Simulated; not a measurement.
## Run report: K$_{26}$CuCl$_{27}$ (charge +1), field-gradient calculation (part 1 of 4)

K$_{26}$CuCl$_{27}$ (defect cell, 54 atoms in the cell, total charge +1), computed with DFT, PBE, plane-wave PAW, default files, scalar-relativistic, spin-polarised.

The structure derives from an entry of the Crystallography Open Database. It belongs to a series of runs on one base structure; here: Cu on a K site, charge +1, host positions.

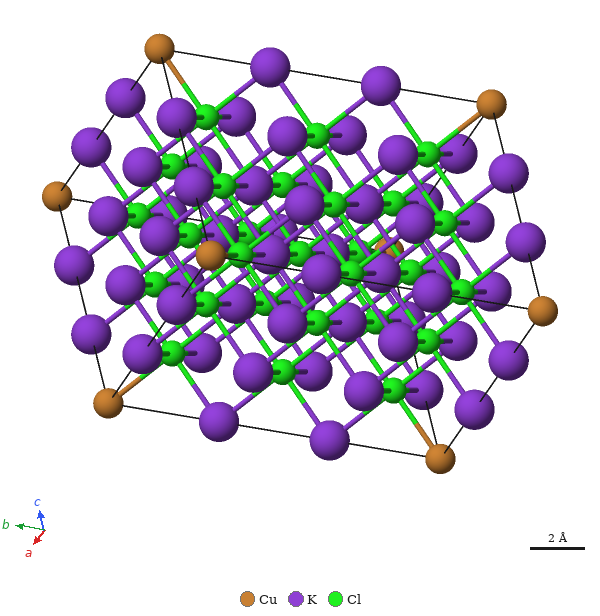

The structure as given in the input (ball-and-stick view of the cell of the calculation, seen at an oblique angle). An atom can appear more than once, as a periodic image.

### Input
```yaml
crystal:
  lattice:
    - [0.0, 9.43941, 9.43941]
    - [9.43941, 0.0, 9.43941]
    - [9.43941, 9.43941, 0.0]
  atoms:
    - { symbol: Cu, position: [0.0, 0.0, 0.0], spin: 1.0 }
    - { symbol: K, position: [0.0, 0.0, 0.3333333333] }
    - { symbol: K, position: [0.0, 0.0, 0.6666666667] }
    - { symbol: K, position: [0.0, 0.3333333333, 0.0] }
    - { symbol: K, position: [0.0, 0.3333333333, 0.3333333333] }
    - { symbol: K, position: [0.0, 0.3333333333, 0.6666666667] }
    - { symbol: K, position: [0.0, 0.6666666667, 0.0] }
    - { symbol: K, position: [0.0, 0.6666666667, 0.3333333333] }
    - { symbol: K, position: [0.0, 0.6666666667, 0.6666666667] }
    - { symbol: K, position: [0.3333333333, 0.0, 0.0] }
    - { symbol: K, position: [0.3333333333, 0.0, 0.3333333333] }
    - { symbol: K, position: [0.3333333333, 0.0, 0.6666666667] }
    - { symbol: K, position: [0.3333333333, 0.3333333333, 0.0] }
    - { symbol: K, position: [0.3333333333, 0.3333333333, 0.3333333333] }
    - { symbol: K, position: [0.3333333333, 0.3333333333, 0.6666666667] }
    - { symbol: K, position: [0.3333333333, 0.6666666667, 0.0] }
    - { symbol: K, position: [0.3333333333, 0.6666666667, 0.3333333333] }
    - { symbol: K, position: [0.3333333333, 0.6666666667, 0.6666666667] }
    - { symbol: K, position: [0.6666666667, 0.0, 0.0] }
    - { symbol: K, position: [0.6666666667, 0.0, 0.3333333333] }
    - { symbol: K, position: [0.6666666667, 0.0, 0.6666666667] }
    - { symbol: K, position: [0.6666666667, 0.3333333333, 0.0] }
    - { symbol: K, position: [0.6666666667, 0.3333333333, 0.3333333333] }
    - { symbol: K, position: [0.6666666667, 0.3333333333, 0.6666666667] }
    - { symbol: K, position: [0.6666666667, 0.6666666667, 0.0] }
    - { symbol: K, position: [0.6666666667, 0.6666666667, 0.3333333333] }
    - { symbol: K, position: [0.6666666667, 0.6666666667, 0.6666666667] }
    - { symbol: Cl, position: [0.1666666667, 0.1666666667, 0.1666666667] }
    - { symbol: Cl, position: [0.1666666667, 0.1666666667, 0.5] }
    - { symbol: Cl, position: [0.1666666667, 0.1666666667, 0.8333333333] }
    - { symbol: Cl, position: [0.1666666667, 0.5, 0.1666666667] }
    - { symbol: Cl, position: [0.1666666667, 0.5, 0.5] }
    - { symbol: Cl, position: [0.1666666667, 0.5, 0.8333333333] }
    - { symbol: Cl, position: [0.1666666667, 0.8333333333, 0.1666666667] }
    - { symbol: Cl, position: [0.1666666667, 0.8333333333, 0.5] }
    - { symbol: Cl, position: [0.1666666667, 0.8333333333, 0.8333333333] }
    - { symbol: Cl, position: [0.5, 0.1666666667, 0.1666666667] }
    - { symbol: Cl, position: [0.5, 0.1666666667, 0.5] }
    - { symbol: Cl, position: [0.5, 0.1666666667, 0.8333333333] }
    - { symbol: Cl, position: [0.5, 0.5, 0.1666666667] }
    - { symbol: Cl, position: [0.5, 0.5, 0.5] }
    - { symbol: Cl, position: [0.5, 0.5, 0.8333333333] }
    - { symbol: Cl, position: [0.5, 0.8333333333, 0.1666666667] }
    - { symbol: Cl, position: [0.5, 0.8333333333, 0.5] }
    - { symbol: Cl, position: [0.5, 0.8333333333, 0.8333333333] }
    - { symbol: Cl, position: [0.8333333333, 0.1666666667, 0.1666666667] }
    - { symbol: Cl, position: [0.8333333333, 0.1666666667, 0.5] }
    - { symbol: Cl, position: [0.8333333333, 0.1666666667, 0.8333333333] }
    - { symbol: Cl, position: [0.8333333333, 0.5, 0.1666666667] }
    - { symbol: Cl, position: [0.8333333333, 0.5, 0.5] }
    - { symbol: Cl, position: [0.8333333333, 0.5, 0.8333333333] }
    - { symbol: Cl, position: [0.8333333333, 0.8333333333, 0.1666666667] }
    - { symbol: Cl, position: [0.8333333333, 0.8333333333, 0.5] }
    - { symbol: Cl, position: [0.8333333333, 0.8333333333, 0.8333333333] }
magnetization:
  spin_polarized: true
total_charge: 1
kpoints:
  mp_grid: { grid: [2, 2, 2] }
scf:
  occupations: { method: fermi_dirac, width: 0.01 }
hamiltonian:
  xc: pbe
  pseudopotentials: { kind: paw }
output:
  forces: true
  stress: true
  populations: true
  efg:
    quadrupole_moments_barn: { Cu: -0.22, K: 0.0603, Cl: -0.08112 }
    contact_densities: true
```

Hardware: 4 threads of Arm Neoverse V1, 24 GiB of memory available, shared host.

Run as:
```bash
dft run input.yaml --threads 4 --pin off --max-ram 10240MiB --backend cpu --events-out ev --progress --plain --runs-dir out
```

### What the program printed
```
Engine: dft, aarch64-unknown-linux-gnu
Pseudopotentials: kind: paw
Pseudopotential: Cu, paw, valence charge 19, recommended cutoff 420 eV (normal), Cu.paw
Pseudopotential: K, paw, valence charge 9, recommended cutoff 420 eV (normal), K.paw
Pseudopotential: Cl, paw, valence charge 7, recommended cutoff 420 eV (normal), Cl.paw
Functional definition: PBE
  parameter kappa = 0.804
  parameter beta = 0.06672455060314922
  exchange = pbe_x(kappa = kappa, mu = beta*pi^2/3)
  correlation = pbe_c(beta = beta)
Crystal: 54 atoms, lattice volume = 1682.149 Å³
Basis set: ecut = 420 eV, 32935 PW (Γ), exchange–correlation on 180×180×180 points (8 copies of the dense FFT grid, shifted against one another)
Bands: 275, of which v1, the nominal top of the filled ones, is band 221 counted from 1 (220 counted from 0)
Symmetry: 48 space group operations
Space group: Fm-3m (ITA 225), of the structure as read, at distance tolerance 1.2e-4 Å
Magnetic group: BNS 225.116 (UNI 1618), of the structure as read, at distance tolerance 1.2e-4 Å
k-points: 3 of 8
Non-local potential: Cu, projectors of the file, l = 0: 3, l = 1: 2, l = 2: 3, l = 3: 1
Non-local potential: K, projectors of the file, l = 0: 3, l = 1: 2, l = 2: 2
Non-local potential: Cl, projectors of the file, l = 0: 2, l = 1: 2, l = 2: 2
PAW form: soft (Blöchl's): semilocal exchange-correlation on the pseudo side does not see the compensation charge
PAW one-centre angular grid: Cu, 590 points (default); XC on 64 Gauss nodes
PAW one-centre angular grid: K, 110 points (default); XC on 64 Gauss nodes
PAW one-centre angular grid: Cl, 110 points (default); XC on 64 Gauss nodes
Initial density: superposition of atomic densities (chi_scale 0.1, normalization cell, long waves kept (reshape's long-wave potential 0.16 eV rms))
Starting moments: Σ|m| = 1 μB on 1 of 54 sites
Initial wavefunctions: pseudopotential atomic-orbital guess
Functional: x = pbe(κ = 0.804, μ = 0.2195149727645171), c = pbe(β = 0.06672455060314922)
SCF iter   1: F=—  HF=-75882.906123 eV  |F-HF|=—  |Δ(HF+E_count)|=         —  Δρ=2.35e-2 (↑2.35e-2 ↓2.35e-2)  dr2=6.57e1  dr2_m=6.89e-2  M=1.000 μB ∫|m|=1.012 μB  β_m=0.30  ethr=3.10e-3  ⟨swp⟩=6.3  Hψ=6439  notcnv=0  defer=193
preconditioner: auto → Kerker (q_TF=auto, 2.183 Å⁻¹)  [metal: Δε(μ)=0.012 eV  Ē_g=13.923 eV  σ=0.010 eV  W_gap=0.27  n_scr=306 (ndim 8)  ℏωp=17.7 eV  f_vac=0.000  D(μ)=47.35/eV (n_scr^D=330)]
spin=Collinear: Kerker preconditioning applied to the charge; magnetization (m = ρ↑ − ρ↓) channel mixes plain (no charge-response kernel on spin).
SCF iter   2: F=—  HF=-75871.051050 eV  |F-HF|=—  |Δ(HF+E_count)|=    1.19e1  Δρ=1.62e-2 (↑1.56e-2 ↓1.62e-2)  dr2=3.49e1  dr2_m=1.44e-1  M=1.000 μB ∫|m|=1.016 μB  β_m=0.30  ethr=3.10e-3  ⟨swp⟩=3.0  Hψ=3258  notcnv=0  defer=282
spin-set hold released at iteration 2 (site moments show no strong build): the magnetisation degrees of freedom join the quasi-Newton model from the next iteration; the mixer history was kept
SCF iter   3: F=—  HF=-75858.764747 eV  |F-HF|=—  |Δ(HF+E_count)|=    1.23e1  Δρ=8.53e-3 (↑7.47e-3 ↓8.53e-3)  dr2=1.00e1  dr2_m=2.26e-2  M=1.000 μB ∫|m|=1.077 μB  β_m=0.30  ethr=3.10e-3  ⟨swp⟩=3.8  Hψ=3019  notcnv=0  defer=287
SCF iter   4: F=—  HF=-75858.009433 eV  |F-HF|=—  |Δ(HF+E_count)|=   7.55e-1  Δρ=6.75e-3 (↑5.78e-3 ↓6.75e-3)  dr2=5.19e0  dr2_m=1.13e-1  M=1.000 μB ∫|m|=1.032 μB  β_m=0.65  ethr=2.27e-3  ⟨swp⟩=2.5  Hψ=1993  notcnv=0  defer=290
SCF iter   5: F=—  HF=-75857.040192 eV  |F-HF|=—  |Δ(HF+E_count)|=   9.69e-1  Δρ=1.01e-2 (↑1.50e-3 ↓1.01e-2)  dr2=2.06e0  dr2_m=3.67e-1  M=0.930 μB ∫|m|=0.988 μB  β_m=0.82  ethr=1.18e-3  ⟨swp⟩=4.5  Hψ=2960  notcnv=0  defer=286
SCF iter   6: F=—  HF=-75856.913446 eV  |F-HF|=—  |Δ(HF+E_count)|=   1.27e-1  Δρ=6.07e-3 (↑1.13e-3 ↓6.07e-3)  dr2=8.28e-1  dr2_m=1.02e-1  M=0.599 μB ∫|m|=0.653 μB  β_m=0.91  ethr=4.68e-4  ⟨swp⟩=4.2  Hψ=2387  notcnv=0  defer=289
SCF iter   7: F=—  HF=-75857.123537 eV  |F-HF|=—  |Δ(HF+E_count)|=   2.10e-1  Δρ=1.27e-2 (↑1.16e-3 ↓1.27e-2)  dr2=3.63e0  dr2_m=5.29e-1  M=1.000 μB ∫|m|=1.025 μB  β_m=0.73  ethr=1.88e-4  ⟨swp⟩=4.0  Hψ=2933  notcnv=0  defer=289  recentre
SCF iter   8: F=—  HF=-75856.988115 eV  |F-HF|=—  |Δ(HF+E_count)|=   1.35e-1  Δρ=9.55e-3 (↑8.33e-4 ↓9.55e-3)  dr2=2.28e0  dr2_m=3.05e-1  M=1.000 μB ∫|m|=1.036 μB  β_m=0.86  ethr=1.88e-4  ⟨swp⟩=3.3  Hψ=2139  notcnv=0  defer=289
SCF iter   9: F=—  HF=-75857.067554 eV  |F-HF|=—  |Δ(HF+E_count)|=   7.94e-2  Δρ=1.14e-2 (↑1.17e-3 ↓1.14e-2)  dr2=3.08e0  dr2_m=4.12e-1  M=1.000 μB ∫|m|=1.031 μB  β_m=0.93  ethr=1.88e-4  ⟨swp⟩=2.0  Hψ=1457  notcnv=0  defer=289
SCF iter  10: F=—  HF=-75857.115419 eV  |F-HF|=—  |Δ(HF+E_count)|=   4.79e-2  Δρ=1.01e-2 (↑6.52e-4 ↓1.01e-2)  dr2=2.52e0  dr2_m=4.04e-1  M=1.000 μB ∫|m|=1.015 μB  β_m=0.79  ethr=1.88e-4  ⟨swp⟩=4.8  Hψ=2130  notcnv=0  defer=289
SCF iter  11: F=—  HF=-75857.157477 eV  |F-HF|=—  |Δ(HF+E_count)|=   4.21e-2  Δρ=1.11e-2 (↑6.57e-4 ↓1.11e-2)  dr2=2.92e0  dr2_m=4.84e-1  M=1.000 μB ∫|m|=1.013 μB  β_m=0.89  ethr=1.88e-4  ⟨swp⟩=2.0  Hψ=1917  notcnv=0  defer=289
SCF iter  12: F=—  HF=-75857.230306 eV  |F-HF|=—  |Δ(HF+E_count)|=   7.28e-2  Δρ=1.19e-2 (↑6.59e-4 ↓1.19e-2)  dr2=3.34e0  dr2_m=5.44e-1  M=1.000 μB ∫|m|=1.013 μB  β_m=0.56  ethr=1.88e-4  ⟨swp⟩=2.2  Hψ=1377  notcnv=0  defer=289
SCF iter  13: F=—  HF=-75857.160673 eV  |F-HF|=—  |Δ(HF+E_count)|=   6.96e-2  Δρ=1.08e-2 (↑6.23e-4 ↓1.08e-2)  dr2=2.82e0  dr2_m=4.61e-1  M=1.000 μB ∫|m|=1.012 μB  β_m=0.69  ethr=1.88e-4  ⟨swp⟩=1.8  Hψ=1372  notcnv=0  defer=289
SCF iter  14: F=—  HF=-75857.274197 eV  |F-HF|=—  |Δ(HF+E_count)|=   1.14e-1  Δρ=1.16e-2 (↑7.02e-4 ↓1.16e-2)  dr2=3.40e0  dr2_m=5.18e-1  M=1.000 μB ∫|m|=1.012 μB  β_m=0.22  ethr=1.88e-4  ⟨swp⟩=3.0  Hψ=1942  notcnv=0  defer=290
SCF iter  15: F=—  HF=-75857.167248 eV  |F-HF|=—  |Δ(HF+E_count)|=   1.07e-1  Δρ=1.03e-2 (↑7.26e-4 ↓1.03e-2)  dr2=2.74e0  dr2_m=4.16e-1  M=1.000 μB ∫|m|=1.012 μB  β_m=0.04  ethr=1.88e-4  ⟨swp⟩=2.7  Hψ=1401  notcnv=0  defer=290
SCF iter  16: F=—  HF=-75856.986405 eV  |F-HF|=—  |Δ(HF+E_count)|=   1.81e-1  Δρ=3.49e-3 (↑1.54e-3 ↓3.49e-3)  dr2=7.77e-1  dr2_m=6.87e-2  M=0.999 μB ∫|m|=1.012 μB  β_m=0.04  ethr=1.88e-4  ⟨swp⟩=3.8  Hψ=3197  notcnv=0  defer=289
SCF iter  17: F=—  HF=-75856.860954 eV  |F-HF|=—  |Δ(HF+E_count)|=   1.25e-1  Δρ=3.29e-3 (↑1.03e-3 ↓3.29e-3)  dr2=3.05e-1  dr2_m=2.50e-2  M=0.793 μB ∫|m|=0.798 μB  β_m=0.56  ethr=1.76e-4  ⟨swp⟩=4.7  Hψ=1714  notcnv=0  defer=289
SCF iter  18: F=—  HF=-75856.863045 eV  |F-HF|=—  |Δ(HF+E_count)|=   2.09e-3  Δρ=6.05e-3 (↑3.26e-4 ↓6.05e-3)  dr2=9.58e-1  dr2_m=1.41e-1  M=1.000 μB ∫|m|=1.024 μB  β_m=0.78  ethr=6.93e-5  ⟨swp⟩=3.5  Hψ=3191  notcnv=0  defer=289  recentre
SCF iter  19: F=—  HF=-75856.897401 eV  |F-HF|=—  |Δ(HF+E_count)|=   3.44e-2  Δρ=8.68e-3 (↑7.29e-4 ↓8.68e-3)  dr2=1.69e0  dr2_m=2.64e-1  M=0.095 μB ∫|m|=0.182 μB  β_m=0.79  ethr=6.93e-5  ⟨swp⟩=4.8  Hψ=2071  notcnv=0  defer=289
SCF iter  20: F=—  HF=-75856.869854 eV  |F-HF|=—  |Δ(HF+E_count)|=   2.75e-2  Δρ=6.19e-3 (↑4.48e-4 ↓6.19e-3)  dr2=9.83e-1  dr2_m=1.48e-1  M=1.000 μB ∫|m|=1.015 μB  β_m=0.55  ethr=6.93e-5  ⟨swp⟩=4.5  Hψ=2513  notcnv=0  defer=289
SCF iter  21: F=—  HF=-75856.820030 eV  |F-HF|=—  |Δ(HF+E_count)|=   4.98e-2  Δρ=3.28e-3 (↑3.30e-4 ↓3.28e-3)  dr2=3.06e-1  dr2_m=4.18e-2  M=0.936 μB ∫|m|=0.957 μB  β_m=0.78  ethr=6.93e-5  ⟨swp⟩=4.0  Hψ=1513  notcnv=0  defer=289
SCF iter  22: F=—  HF=-75856.856804 eV  |F-HF|=—  |Δ(HF+E_count)|=   3.68e-2  Δρ=8.08e-3 (↑5.42e-4 ↓8.08e-3)  dr2=1.50e0  dr2_m=2.48e-1  M=0.102 μB ∫|m|=0.196 μB  β_m=0.39  ethr=6.93e-5  ⟨swp⟩=4.5  Hψ=1530  notcnv=0  defer=289  recentre
SCF iter  23: F=—  HF=-75856.812550 eV  |F-HF|=—  |Δ(HF+E_count)|=   4.43e-2  Δρ=1.07e-3 (↑5.06e-5 ↓1.07e-3)  dr2=2.16e-2  dr2_m=4.64e-3  M=0.649 μB ∫|m|=0.683 μB  β_m=0.27  ethr=6.93e-5  ⟨swp⟩=3.5  Hψ=1950  notcnv=0  defer=289
SCF iter  24: F=—  HF=-75856.826614 eV  |F-HF|=—  |Δ(HF+E_count)|=   1.41e-2  Δρ=6.23e-3 (↑2.48e-4 ↓6.23e-3)  dr2=8.66e-1  dr2_m=1.48e-1  M=0.993 μB ∫|m|=1.027 μB  β_m=0.27  ethr=4.89e-6  ⟨swp⟩=4.2  Hψ=1958  notcnv=0  defer=289
SCF iter  25: F=—  HF=-75856.812345 eV  |F-HF|=—  |Δ(HF+E_count)|=   1.43e-2  Δρ=1.32e-3 (↑7.13e-5 ↓1.32e-3)  dr2=3.79e-2  dr2_m=6.77e-3  M=0.622 μB ∫|m|=0.661 μB  β_m=0.19  ethr=4.89e-6  ⟨swp⟩=4.5  Hψ=1961  notcnv=0  defer=289
SCF iter  26: F=—  HF=-75856.811943 eV  |F-HF|=—  |Δ(HF+E_count)|=   4.02e-4  Δρ=4.77e-5 (↑3.00e-5 ↓4.77e-5)  dr2=1.50e-4  dr2_m=7.53e-6  M=0.708 μB ∫|m|=0.745 μB  β_m=0.22  ethr=4.89e-6  ⟨swp⟩=1.0  Hψ=1450  notcnv=0  defer=289
SCF iter  27: F=—  HF=-75856.812134 eV  |F-HF|=—  |Δ(HF+E_count)|=   1.90e-4  Δρ=9.42e-4 (↑4.80e-5 ↓9.42e-4)  dr2=1.94e-2  dr2_m=3.38e-3  M=0.654 μB ∫|m|=0.693 μB  β_m=0.22  ethr=3.40e-8  ⟨swp⟩=2.0  Hψ=2415  notcnv=0  defer=289
SCF iter  28: F=—  HF=-75856.811973 eV  |F-HF|=—  |Δ(HF+E_count)|=   1.61e-4  Δρ=2.45e-5 (↑1.68e-5 ↓2.45e-5)  dr2=5.77e-5  dr2_m=1.66e-6  M=0.716 μB ∫|m|=0.753 μB  β_m=0.26  ethr=3.40e-8  ⟨swp⟩=2.0  Hψ=2165  notcnv=0  defer=289
SCF iter  29: F=—  HF=-75856.809413 eV  |F-HF|=—  |Δ(HF+E_count)|=   2.56e-3  Δρ=1.47e-4 (↑1.50e-5 ↓1.47e-4)  dr2=6.02e-4  dr2_m=8.45e-5  M=0.728 μB ∫|m|=0.764 μB  β_m=0.26  ethr=1.31e-8  ⟨swp⟩=2.0  Hψ=1831  notcnv=0  defer=289
SCF iter  30: F=—  HF=-75856.809408 eV  |F-HF|=—  |Δ(HF+E_count)|=   5.68e-6  Δρ=5.49e-5 (↑7.64e-6 ↓5.49e-5)  dr2=6.56e-5  dr2_m=1.14e-5  M=0.715 μB ∫|m|=0.752 μB  β_m=0.27  ethr=1.31e-8  ⟨swp⟩=1.7  Hψ=1543  notcnv=0  defer=289
SCF iter  31: F=—  HF=-75856.809410 eV  |F-HF|=—  |Δ(HF+E_count)|=   1.98e-6  Δρ=7.07e-5 (↑7.57e-6 ↓7.07e-5)  dr2=1.11e-4  dr2_m=1.88e-5  M=0.714 μB ∫|m|=0.751 μB  β_m=0.31  ethr=1.31e-8  ⟨swp⟩=1.0  Hψ=1452  notcnv=0  defer=289
SCF iter  32: F=—  HF=-75856.809410 eV  |F-HF|=—  |Δ(HF+E_count)|=   3.37e-7  Δρ=2.01e-5 (↑1.83e-6 ↓2.01e-5)  dr2=9.14e-6  dr2_m=1.50e-6  M=0.719 μB ∫|m|=0.756 μB  β_m=0.28  ethr=1.31e-8  ⟨swp⟩=1.0  Hψ=1361  notcnv=0  defer=289
SCF iter  33: F=—  HF=-75856.809410 eV  |F-HF|=—  |Δ(HF+E_count)|=   1.83e-7  Δρ=2.59e-6 (↑1.30e-6 ↓2.59e-6)  dr2=4.29e-7  dr2_m=3.36e-8  M=0.718 μB ∫|m|=0.754 μB  β_m=0.40  ethr=2.07e-9  ⟨swp⟩=1.0  Hψ=1361  notcnv=0  defer=289
SCF iter  34: F=—  HF=-75856.809410 eV  |F-HF|=—  |Δ(HF+E_count)|=   8.63e-8  Δρ=1.37e-5 (↑1.30e-6 ↓1.37e-5)  dr2=4.42e-6  dr2_m=7.14e-7  M=0.717 μB ∫|m|=0.753 μB  β_m=0.40  ethr=9.74e-11  ⟨swp⟩=1.3  Hψ=1382  notcnv=0  defer=289
SCF iter  35: F=—  HF=-75856.809410 eV  |F-HF|=—  |Δ(HF+E_count)|=   2.08e-8  Δρ=6.92e-6 (↑6.49e-7 ↓6.92e-6)  dr2=1.13e-6  dr2_m=1.76e-7  M=0.717 μB ∫|m|=0.754 μB  β_m=0.40  ethr=9.74e-11  ⟨swp⟩=1.0  Hψ=1361  notcnv=0  defer=289
SCF iter  36: F=—  HF=-75856.809410 eV  |F-HF|=—  |Δ(HF+E_count)|=   1.16e-8  Δρ=8.83e-7 (↑1.75e-7 ↓8.83e-7)  dr2=2.61e-8  dr2_m=3.46e-9  M=0.718 μB ∫|m|=0.754 μB  β_m=0.48  ethr=2.27e-11  ⟨swp⟩=16.2  Hψ=11496  notcnv=0
SCF iter  37: F=—  HF=-75856.809410 eV  |F-HF|=—  |Δ(HF+E_count)|=  5.38e-10  Δρ=5.14e-7 (↑8.66e-8 ↓5.14e-7)  dr2=1.00e-8  dr2_m=9.65e-10  M=0.717 μB ∫|m|=0.754 μB  β_m=0.49  ethr=5.91e-12  ⟨swp⟩=2.0  Hψ=2791  notcnv=0
SCF iter  38: F=—  HF=-75856.809410 eV  |F-HF|=—  |Δ(HF+E_count)|=  5.09e-10  Δρ=1.14e-6 (↑7.13e-8 ↓1.14e-6)  dr2=3.15e-8  dr2_m=4.86e-9  M=0.717 μB ∫|m|=0.754 μB  β_m=0.75  ethr=2.27e-12  ⟨swp⟩=2.0  Hψ=2784  notcnv=0  recentre
SCF iter  39: F=—  HF=-75856.809410 eV  |F-HF|=—  |Δ(HF+E_count)|=  5.82e-11  Δρ=5.35e-7 (↑4.60e-8 ↓5.35e-7)  dr2=6.18e-9  dr2_m=1.10e-9  M=0.718 μB ∫|m|=0.754 μB  β_m=0.72  ethr=2.27e-12  ⟨swp⟩=2.0  Hψ=2994  notcnv=0
SCF iter  40: F=-75856.809410 eV  HF=-75856.809410 eV  |F-HF|=3.25e-9  |Δ(HF+E_count)|=  4.37e-11  Δρ=4.04e-7 (↑3.22e-8 ↓4.04e-7)  dr2=3.53e-9  dr2_m=5.96e-10  M=0.718 μB ∫|m|=0.754 μB  ethr=1.40e-12  ⟨swp⟩=1.2  Hψ=1677  notcnv=0
SCF 1 converged in 40 iterations: F = -75856.809410 eV  dr2 = 3.53e-9
  greatest PAW one-centre occupation: 1.000 electrons in one spin orbital (limit 2), on the Cu atom at site 0 (counted from 0), in its partial waves of l = 0
```

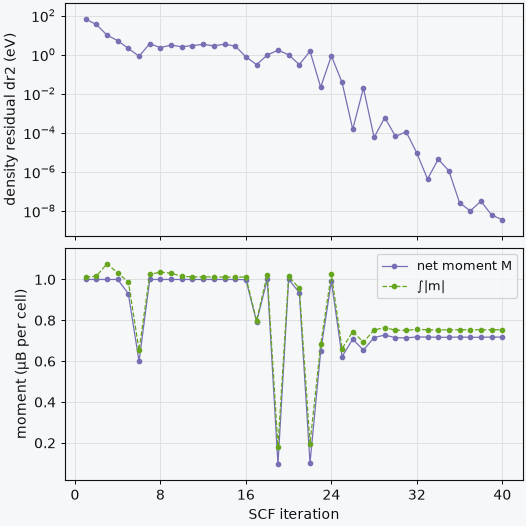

Convergence of the self-consistent field: density residual dr2 and magnetic moment against the SCF iteration. The residual falls unevenly and jumps up by a factor of two or more 8 times on the way down. The net moment goes from 1.0 to 0.7 μB per cell, with excursions between 0.1 and 1.0 on the way.

```
SCF converged after 40 iterations
Magnetization: 0.7175 μB (220.8588 up, 220.1412 down)
Absolute magnetization: 0.7528 μB (∫|ρ↑−ρ↓|, with the PAW one-centre terms)
Spin contamination: 0.0025 ħ² per cell (⟨S²⟩ above its minimum at these occupations)
```

Time and hardware: the run behind this (54 atoms in its input) took 3.6 min on 4 threads of Arm Neoverse V1. The machine was shared with other jobs. The program was a development build.
